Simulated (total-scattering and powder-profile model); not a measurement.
# Thermal motion in the pair distribution function of RbCl

RbCl in the cubic space group Fm3̄m, a = 6.548 Å. G(r) was computed for X-rays from the same positions with three strengths of thermal motion, and cut at Q = 20 Å⁻¹.

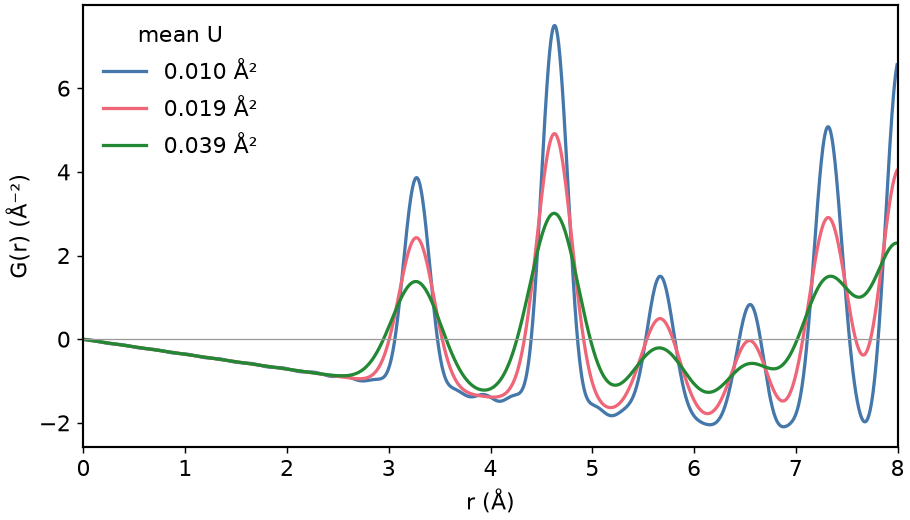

The highest peak shown, at 4.63 Å, sinks from 7.5 to 3.0 Å⁻² as the mean square displacement of the atoms (along one direction) goes from 0.010 to 0.039 Å². A pair's distance spreads by the displacements of both atoms, so its peak has the variance Uᵢ + Uⱼ; the number of pairs, and with it the area, stays. The model lets near neighbours move partly together, which keeps the first peaks sharper than the far ones.
